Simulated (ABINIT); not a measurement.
# Beyond one shot: BN (P6_3mc)

Aim: iterate the self-energy on BN (P6_3mc) and follow the gap from cycle to cycle.

Calculated with ABINIT 10.8.3; PBEsol and many-body steps on it, plane waves.

The database entry behind the starting cell has ideal inner coordinates that were not refined, so it need not match the best structure at ambient conditions.

### 1. The starting structure

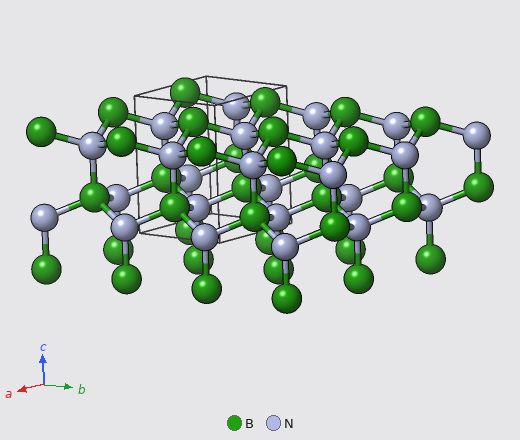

The starting structure, seen from a free direction (boron green, nitrogen light blue). 3×4×1 cells are drawn. Some periodic images of atoms are drawn too.

Structure file:

```cif
data_structure
_symmetry_space_group_name_H-M 'P 1'
_symmetry_Int_Tables_number 1
_cell_length_a 2.5360
_cell_length_b 2.5360
_cell_length_c 4.1990
_cell_angle_alpha 90.000
_cell_angle_beta 90.000
_cell_angle_gamma 120.000
_cell_volume 23.39
loop_
_atom_site_label
_atom_site_type_symbol
_atom_site_fract_x
_atom_site_fract_y
_atom_site_fract_z
_atom_site_occupancy
B1 B 0.66667 0.33333 0.00000 1
B2 B 0.33333 0.66667 0.50000 1
N3 N 0.66667 0.33333 0.37500 1
N4 N 0.33333 0.66667 0.87500 1
```

The cell and positions come from the Crystallography Open Database and are kept as given unless a step says otherwise. This is not the form that BN usually takes at ambient conditions.

### 2. Empty states on the mesh, 3×3×2 mesh, 21 bands

This step: ABINIT 10.8.3; DFT, PBEsol, plane waves, norm-conserving pseudopotentials.

The sums over transitions need many empty states on a uniform mesh; this step solves for them.

Contents of run.abi:

```
acell 3*1.0 Angstrom
rprim 
  2.536000000002 -0.000000000000 0.000000000000
  -1.268000000000 2.196240423999 0.000000000000
  0.000000000000 0.000000000000 4.199000000000
ntypat 2
znucl 5 7
natom 4
typat 1 1 2 2
xred 
  0.666666666667 0.333333333333 0.000000000000
  0.333333333333 0.666666666667 0.500000000000
  0.666666666667 0.333333333333 0.375000000000
  0.333333333333 0.666666666667 0.875000000000
pp_dirpath "pseudos"
pseudos "B.upf, N.upf"
ecut 36
ngkpt 3 3 2
nshiftk 1
shiftk 0 0 0
kptopt 1
chksymbreak 0
iscf -2
irdden 1
istwfk *1
nband 21
nbdbuf 4
tolwfr 1e-09
nstep 60
prtvol 0
indata_prefix "in"
outdata_prefix "out"
tmpdata_prefix "tmp"
```

The run is started by

```console
> OMP_NUM_THREADS=1 mpirun -n 4 abinit run.abi > log
```

Numbers of over 12 decimals in the logs are rounded to 6 here.

The program printed:

```text
.Version 10.8.3 of ABINIT. v10.8.2 released Aug 2026.

 Symmetries : space group P6_3 m c (#186); Bravais hP (primitive hexag.)
[... echo of the input left out ...]
== DATASET  1 ==================================================================
-   mpi_nproc: 4, omp_nthreads: 1 (-1 if OMP is not activated)

--- !DatasetInfo
iteration_state: {dtset: 1, }
dimensions: {natom: 4, nkpt: 6, mband: 21, nsppol: 1, nspinor: 1, nspden: 1, mpw: 1677, }
cutoff_energies: {ecut:  36.0, pawecutdg:  -1.0, }
[...]
-0.44125   -0.28497   -0.09466    0.23440    0.23440    0.30390    0.31318    0.31318
   0.62356    0.62356    0.62966    0.66947    0.71368    0.75417    0.75417    0.90747
   1.10630    1.11113    1.11113    1.20263    1.26270
 prteigrs : prtvol=0 or 1, do not print more k-points.

== END DATASET(S) ==============================================================
================================================================================

 -outvars: echo values of variables after computation  --------
            nband          21
             nkpt           6
          spgroup         186
 [... the other variables as echoed above ...]

 Calculation completed.
```

Run time: 2.4 s. Hardware: 4 MPI ranks of Arm Neoverse V2, shared host; peak memory 0.07 GiB.

Numbers from this step:

- gap: 5.041 eV
- k of the valence top: 0, 0, 0
- k of the conduction bottom: 0.3333, 0.3333, 0
- least direct gap: 8.446 eV
- k points computed: 6
- lowest point of the top converged band, above the valence top: 17.51 eV

On this mesh the gap is 5.041 eV.

The density comes from a self-consistent run that is not shown.

### 3. Screening, 3×3×2 mesh, 17 bands, screening to 87.1 eV

The RPA dielectric matrix is built and inverted for each q.

This step: RPA screening on PBEsol, plane waves, norm-conserving pseudopotentials.

run.abi, as its differences from that of step 2:

```diff
@@ -22,10 +22,11 @@
 chksymbreak 0
-iscf -2
-irdden 1
 istwfk *1
-nband 21
-nbdbuf 4
-tolwfr 1e-09
-nstep 60
-prtvol 0
+occopt 1
+irdwfk 1
+optdriver 3
+nband 17
+ecuteps 3.2
+inclvkb 2
+awtr 1
+symchi 1
 indata_prefix "in"
```

The program printed:

```text
.Version 10.8.3 of ABINIT. v10.8.2 released Aug 2026.

 Symmetries : space group P6_3 m c (#186); Bravais hP (primitive hexag.)
[... echo of the input left out ...]
== DATASET  1 ==================================================================
-   mpi_nproc: 4, omp_nthreads: 1 (-1 if OMP is not activated)

--- !DatasetInfo
iteration_state: {dtset: 1, }
dimensions: {natom: 4, nkpt: 6, mband: 17, nsppol: 1, nspinor: 1, nspden: 1, mpw: 1677, }
cutoff_energies: {ecut:  36.0, pawecutdg:  -1.0, }
electrons: {nelect:   1.60000000E+01, charge:   0.00000000E+00, occopt:   1.00000000E+00, tsmear:   1.00000000E-02, }

 SCREENING: Calculation of the susceptibility and dielectric matrices

 Based on a program developped by R.W. Godby, V. Olevano, G. Onida, and L. Reining.
 Incorporated in ABINIT by V. Olevano, G.-M. Rignanese, and M. Torrent.
.Using double precision arithmetic ; gwpc =  8

[... cell and pseudopotentials left out ...]
--------------------------------------------------------------------------------

 ==== K-mesh for the wavefunctions ====
 Number of points in the irreducible wedge :     6
[... list of points left out ...]
 Together with 12 symmetry operations and time-reversal symmetry
 yields    18 points in the full Brillouin Zone.

 ==== Q-mesh for the screening function ====
 Number of points in the irreducible wedge :     6
[... list of points left out ...]
 Together with 12 symmetry operations and time-reversal symmetry
 yields    18 points in the full Brillouin Zone.

 setmesh: FFT mesh size selected  =    18x   18x   30
          total number of points  =         9720

 vcoul_init : cutoff-mode = AUXILIARY_FUNCTION
 q-points for optical limit:   1
     1)      0.000010    0.000020    0.000030

- screening: taking advantage of time-reversal symmetry
- Maximum band index for partially occupied states nbvw = 8
- Remaining bands to be divided among processors   nbcw = 9
- Number of bands treated by each node ~2

 Number of electrons calculated from density =   16.0000; Expected =   16.0000
 average of density, n =  0.101379
 r_s =    1.3304
 omega_plasma =   30.7135 [eV]

 calculating chi0 at frequencies [eV] :
  1    0.000000E+00    0.000000E+00
  2    0.000000E+00    3.071353E+01

--------------------------------------------------------------------------------
  q-point number  1        q = ( 0.000000, 0.000000, 0.000000) [r.l.u.]
--------------------------------------------------------------------------------
[... chi0 elements left out ...]
 For q-point:  0.000010 0.000020 0.000030
  dielectric constant =   5.1678
  dielectric constant without local fields =   5.3149

  Average fulfillment of the sum rule on Im[epsilon] for q-point    1 :     25.14  [%]
[... wings left out ...]
  q-point number  2        q = ( 0.333333, 0.000000, 0.000000) [r.l.u.]
--------------------------------------------------------------------------------
[... chi0 elements left out ...]
  Average fulfillment of the sum rule on Im[epsilon] for q-point    2 :     36.87  [%]

 [... 4 further q-points ...]
```

Wall time 1.9 s (4 MPI ranks); peak memory 0.08 GiB; 7.1 s of CPU time.

Numbers from this step:

| Item | Value |
| --- | --- |
| ε∞ with local fields, on this mesh, along the program's q direction | 5.168 |
| the same without local fields | 5.315 |
| plasma frequency | 30.71 eV |
| plane waves in the screening matrix | 37 |

Local fields lower ε∞ by 3 %. On a Γ-centred mesh this coarse the value itself is usually too large, while a short band sum pulls it down.

### 4. G0W0

The self-energy is evaluated for the states that the input lists, and the levels follow from it, in one-shot runs by the linearised quasiparticle equation.

This step: G0W0 on PBEsol, plane waves, norm-conserving pseudopotentials.

run.abi, as its differences from that of step 3:

```diff
@@ -25,8 +25,17 @@
 irdwfk 1
-optdriver 3
+optdriver 4
 nband 17
+gwcalctyp 0
+ecutsigx 36
+symsigma 1
+nkptgw 2
+kptgw 
+  0.0000000000 0.0000000000 0.0000000000
+  0.3333333333 0.3333333333 0.0000000000
+bdgw 
+  7 10
+  7 11
 ecuteps 3.2
-inclvkb 2
-awtr 1
-symchi 1
+irdscr 1
+ppmodel 1
 indata_prefix "in"
```

The program printed:

```text
.Version 10.8.3 of ABINIT. v10.8.2 released Aug 2026.

 Symmetries : space group P6_3 m c (#186); Bravais hP (primitive hexag.)
[... echo of the input left out ...]
== DATASET  1 ==================================================================
-   mpi_nproc: 4, omp_nthreads: 1 (-1 if OMP is not activated)

--- !DatasetInfo
iteration_state: {dtset: 1, }
dimensions: {natom: 4, nkpt: 6, mband: 17, nsppol: 1, nspinor: 1, nspden: 1, mpw: 1677, }
cutoff_energies: {ecut:  36.0, pawecutdg:  -1.0, }
electrons: {nelect:   1.60000000E+01, charge:   0.00000000E+00, occopt:   1.00000000E+00, tsmear:   1.00000000E-02, }

 SIGMA: Calculation of the GW corrections

 Based on a program developped by R.W. Godby, V. Olevano, G. Onida, and L. Reining.
 Incorporated in ABINIT by V. Olevano, G.-M. Rignanese, and M. Torrent.
.Using double precision arithmetic ; gwpc =  8

[... cell and pseudopotentials left out ...]
--------------------------------------------------------------------------------

 ==== K-mesh for the wavefunctions ====
 Number of points in the irreducible wedge :     6
[... list of points left out ...]
 Together with 12 symmetry operations and time-reversal symmetry
 yields    18 points in the full Brillouin Zone.

 ==== Q-mesh for screening function ====
 Number of points in the irreducible wedge :     6
[... list of points left out ...]
 Together with 12 symmetry operations and time-reversal symmetry
 yields    18 points in the full Brillouin Zone.

 vcoul_init : cutoff-mode = AUXILIARY_FUNCTION
 q-points for optical limit:   1
     1)      0.000010    0.000020    0.000030
 setmesh: FFT mesh size selected  =    27x   27x   48
          total number of points  =        34992

 Number of electrons calculated from density =   16.0000; Expected =   16.0000
 average of density, n =  0.101379
 r_s =    1.3304
 omega_plasma =   30.7135 [eV]

 === KS Band Gaps ===
  >>>> For spin  1
   Minimum direct gap =   8.4459 [eV], located at k-point      :   0.0000  0.0000  0.0000
   Fundamental gap    =   5.0411 [eV], Top of valence bands at :   0.0000  0.0000  0.0000
                                       Bottom of conduction at :   0.3333  0.3333  0.0000
 SIGMA fundamental parameters:
 PLASMON POLE MODEL  1
 number of plane-waves for SigmaX                 1677
 number of plane-waves for SigmaC and W             37
 number of plane-waves for wavefunctions          1677
 number of bands                                    17
 number of independent spin polarizations            1
 number of spinorial components                      1
 number of k-points in IBZ                           6
 number of q-points in IBZ                           6
 number of symmetry operations                      12
 number of k-points in BZ                           18
 number of q-points in BZ                           18
 number of frequencies for dSigma/dE                 9
 frequency step for dSigma/dE [eV]                0.25
 number of omega for Sigma on real axis              0
 max omega for Sigma on real axis  [eV]           0.00
 zcut for avoiding poles [eV]                     0.10

 EPSILON^-1 parameters (SCR file):
 dimension of the eps^-1 matrix on file             37
 dimension of the eps^-1 matrix used                37
 number of plane-waves for wavefunctions          1677
 number of bands                                    17
 number of q-points in IBZ                           6
 number of frequencies                               2
 number of real frequencies                          1
 number of imag frequencies                          1

 matrix elements of self-energy operator (all in [eV])

 Perturbative Calculation

--- !SelfEnergy_ee
iteration_state: {dtset: 1, }
kpoint     : [   0.000,    0.000,    0.000, ]
spin       : 1
KS_gap     :    8.446
QP_gap     :   10.902
Delta_QP_KS:    2.456
data: !SigmaeeData |
     Band     E0 <VxcDFT>   SigX SigC(E0)      Z dSigC/dE  Sig(E)    E-E0       E
        7   8.522 -18.525 -22.211   4.206   0.837  -0.195 -18.090   0.435   8.957
        8   8.522 -18.525 -22.211   4.206   0.837  -0.195 -18.090   0.435   8.957
        9  16.968 -13.576  -6.745  -3.463   0.858  -0.165 -10.685   2.891  19.859
       10  16.968 -13.576  -6.745  -3.463   0.858  -0.165 -10.685   2.891  19.859

--- !SelfEnergy_ee
iteration_state: {dtset: 1, }
kpoint     : [   0.333,    0.333,    0.000, ]
spin       : 1
KS_gap     :   10.530
QP_gap     :   13.077
Delta_QP_KS:    2.547
data: !SigmaeeData |
     Band     E0 <VxcDFT>   SigX SigC(E0)      Z dSigC/dE  Sig(E)    E-E0       E
        7   3.033 -16.107 -21.018   4.574   0.822  -0.217 -16.383  -0.276   2.758
        8   3.033 -16.108 -21.018   4.574   0.822  -0.217 -16.383  -0.276   2.758
        9  13.563 -12.056  -6.379  -3.068   0.870  -0.149  -9.785   2.271  15.835
       10  22.069 -15.753  -7.525  -4.195   0.831  -0.204 -12.402   3.351  25.420
       11  22.069 -15.753  -7.525  -4.195   0.831  -0.204 -12.402   3.351  25.420

== END DATASET(S) ==============================================================
================================================================================

 -outvars: echo values of variables after computation  --------
           etotal      0.0000000000E+00
            nband          17
             nkpt           6
          spgroup         186
 [... the other variables as echoed above ...]

 Calculation completed.
```

Wall time 1.8 s (4 MPI ranks); peak memory 0.08 GiB; 6.8 s of CPU time.

This step gave:

```
G0W0 gap on the points computed              : 6.878 eV
starting gap on the mesh                     : 5.041 eV
k of the valence top                         : 0, 0, 0
k of the conduction bottom                   : 0.3333, 0.3333, 0
Z at the valence top                         : 0.837
Z at the conduction bottom                   : 0.87
least direct G0W0 gap on the computed points : 10.90 eV
```

The gap on the mesh goes from 5.04 eV to 6.88 eV, a correction of +1.84 eV.

### 5. Self-consistent COHSEX, cycle 1

This step: self-consistent COHSEX on PBEsol, plane waves, norm-conserving pseudopotentials.

run.abi, as its differences from that of step 4:

```diff
@@ -27,15 +27,22 @@
 nband 17
-gwcalctyp 0
+gwcalctyp 27
 ecutsigx 36
-symsigma 1
-nkptgw 2
+symsigma 0
+nkptgw 6
 kptgw 
   0.0000000000 0.0000000000 0.0000000000
+  0.3333333333 0.0000000000 0.0000000000
   0.3333333333 0.3333333333 0.0000000000
+  0.0000000000 0.0000000000 0.5000000000
+  0.3333333333 0.0000000000 0.5000000000
+  0.3333333333 0.3333333333 0.5000000000
 bdgw 
-  7 10
-  7 11
+  1 16
+  1 16
+  1 16
+  1 16
+  1 16
+  1 16
 ecuteps 3.2
 irdscr 1
-ppmodel 1
 indata_prefix "in"
```

The program printed:

```text
.Version 10.8.3 of ABINIT. v10.8.2 released Aug 2026.

 Symmetries : space group P6_3 m c (#186); Bravais hP (primitive hexag.)
[... echo of the input left out ...]
== DATASET  1 ==================================================================
-   mpi_nproc: 4, omp_nthreads: 1 (-1 if OMP is not activated)

--- !DatasetInfo
iteration_state: {dtset: 1, }
dimensions: {natom: 4, nkpt: 6, mband: 17, nsppol: 1, nspinor: 1, nspden: 1, mpw: 1677, }
cutoff_energies: {ecut:  36.0, pawecutdg:  -1.0, }
electrons: {nelect:   1.60000000E+01, charge:   0.00000000E+00, occopt:   1.00000000E+00, tsmear:   1.00000000E-02, }

 SIGMA: Calculation of the GW corrections

 Based on a program developped by R.W. Godby, V. Olevano, G. Onida, and L. Reining.
 Incorporated in ABINIT by V. Olevano, G.-M. Rignanese, and M. Torrent.
.Using double precision arithmetic ; gwpc =  8

[... cell and pseudopotentials left out ...]
--------------------------------------------------------------------------------

 ==== K-mesh for the wavefunctions ====
 Number of points in the irreducible wedge :     6
[... list of points left out ...]
 Together with 12 symmetry operations and time-reversal symmetry
 yields    18 points in the full Brillouin Zone.

 ==== Q-mesh for screening function ====
 Number of points in the irreducible wedge :     6
[... list of points left out ...]
 Together with 12 symmetry operations and time-reversal symmetry
 yields    18 points in the full Brillouin Zone.

 vcoul_init : cutoff-mode = AUXILIARY_FUNCTION
 q-points for optical limit:   1
     1)      0.000010    0.000020    0.000030
 setmesh: FFT mesh size selected  =    27x   27x   48
          total number of points  =        34992

 Number of electrons calculated from density =   16.0000; Expected =   16.0000
[...]
data: !SigmaeeData |
     Band     E_DFT   <VxcDFT>   E(N-1)  <Hhartree>   SigX  SigC[E(N-1)]    Z     dSigC/dE  Sig[E(N)]  DeltaE  E(N)_pert E(N)_diago
[...]
--- !SelfEnergy_ee
iteration_state: {dtset: 1, }
kpoint     : [   0.333,    0.333,    0.500, ]
spin       : 1
KS_gap     :   12.435
QP_gap     :   15.443
Delta_QP_KS:    3.008
data: !SigmaeeData |
     Band     E_DFT   <VxcDFT>   E(N-1)  <Hhartree>   SigX  SigC[E(N-1)]    Z     dSigC/dE  Sig[E(N)]  DeltaE  E(N)_pert E(N)_diago
[...]
15    25.356   -16.509    25.356    41.864    -7.254    -6.719     1.000     0.000   -13.973     2.536    27.892    27.897
       16    25.356   -16.509    25.356    41.864    -7.254    -6.718     1.000     0.000   -13.973     2.536    27.892    27.898

 New Fermi energy :        3.933030E-01 Ha ,    1.070232E+01 eV
 New Exchange energy :    -6.665648E+00 Ha ,   -1.813815E+02 eV

 === QP Band Gaps ===
  >>>> For spin  1
   Minimum direct gap =  11.0312 [eV], located at k-point      :   0.0000  0.0000  0.0000
   Fundamental gap    =   7.0893 [eV], Top of valence bands at :   0.0000  0.0000  0.0000
                                       Bottom of conduction at :   0.3333  0.3333  0.0000

 writing QP data on file : out_QPS

 Convergence of QP corrections
 >>>>> For spin  1 <<<<<
.  kptgw no:  1; Maximum DeltaE = (  -4.751   0.000) for band index:  1
.  kptgw no:  2; Maximum DeltaE = (  -4.401   0.000) for band index:  1
.  kptgw no:  3; Maximum DeltaE = (  -3.985   0.000) for band index:  2
.  kptgw no:  4; Maximum DeltaE = (  -4.539   0.000) for band index:  2
.  kptgw no:  5; Maximum DeltaE = (  -4.217   0.000) for band index:  2
.  kptgw no:  6; Maximum DeltaE = (  -3.958   0.000) for band index:  2

== END DATASET(S) ==============================================================
================================================================================

 -outvars: echo values of variables after computation  --------
           etotal      0.0000000000E+00
            nband          17
             nkpt           6
          spgroup         186
 [... the other variables as echoed above ...]

 Calculation completed.
```

Run time: 4.2 s. Hardware: 4 MPI ranks; peak memory 0.51 GiB.

Numbers from this step:

| Property | Result |
| --- | --- |
| quasiparticle gap on the mesh | 7.089 eV |
| gap of the density functional on the mesh | 5.041 eV |
| k of the valence top | 0, 0, 0 |
| k of the conduction bottom | 0.3333, 0.3333, 0 |
| Z at the valence top | 1 |
| Z at the conduction bottom | 1 |
| least direct quasiparticle gap on the computed points | 11.03 eV |

Against G0W0 in ABINIT (3×3×2 mesh, 17 bands, screening to 87.1 eV, Godby-Needs plasmon pole), the gap moves by +0.211 eV.

(Part 1 of 2 ends here.)

[Paths, hosts, dates, memory and timing lines, banners, echoed tables and standing remarks are left out of the program output.]

[Logs are printed without paths, hosts, clocks, repeated set-up lines and the standing remarks that a program may print on its own settings, such as how far it seeks lower states.]

[Runs of the session that timed out or met a known fault of the program may be left out.]

[Hosts, paths, dates, database ids (printed as entryN), source tags and the programs' standing remarks are cut or masked in the printed files.]

[G0W0 gaps are taken among the corrected bands and points alone; a level outside them can change the order at an edge.]

[Where the unnamed code stands beside ABINIT at settings called matched, ABINIT's density can come from a denser mesh and the files from another edition; pairs whose starting gaps differed by over 0.03 eV were left out, so agreement reads better than it is.]
